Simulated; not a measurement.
# A sum rule for KZnF₃

KZnF₃ in the cubic space group Pm3̄m, a = 4.050 Å. The run used PBE, for independent particles, on a mesh of 9 × 9 × 9 k-points, with Gaussian lines of 0.33 eV full width.

By the Kramers–Kronig relation, ε₂ at all energies fixes ε₁ at zero, which with the ions held still is ε∞.

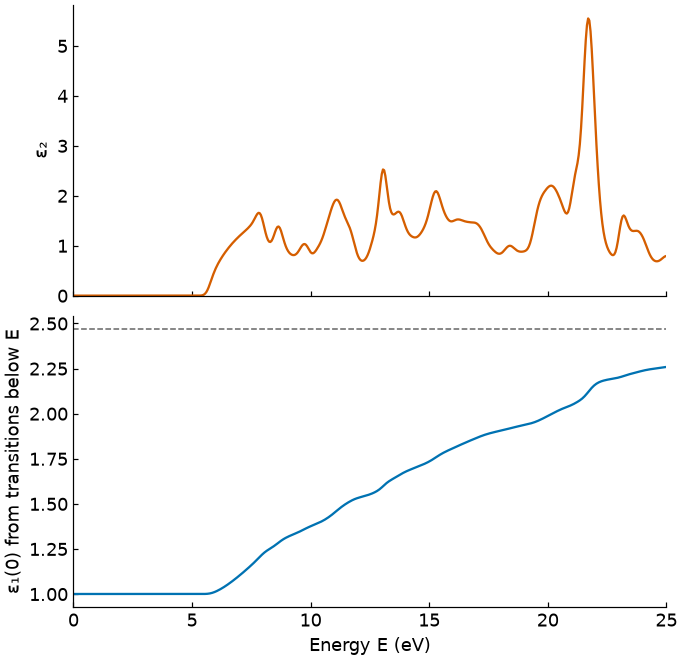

The lower curve adds up the transitions by ε₁(0) = 1 + (2/π) ∫ ε₂(E)/E dE, from zero to the energy on the axis. The dashed line marks where the run's own curve of ε₁ starts, 2.47. Half of what exceeds 1 is reached at 15.0 eV; transitions above 20 eV add 0.48. The integral ends at 2.26; the missing 0.21 belongs to transitions beyond the plot. Weighted with E instead of 1/E, the same integral counts electrons: up to 25 eV it comes to 13.8 electrons for each KZnF₃.

Local fields, left out here, as a rule lower ε∞. The attraction between electron and hole is left out; with a gap this wide it binds excitons that shape the first part of a measured spectrum. PBE as a rule gives too small a gap, and with it too large a dielectric constant.

Values given without a source come from calculations.

Cost of the run (SCF and optical response, PBE, KZnF3, 5 atoms, k-mesh 6×6×6, cutoff 420 eV, dense mesh 9×9×9): 30 s of wall time on 2 threads of Arm Neoverse V2, shared host.
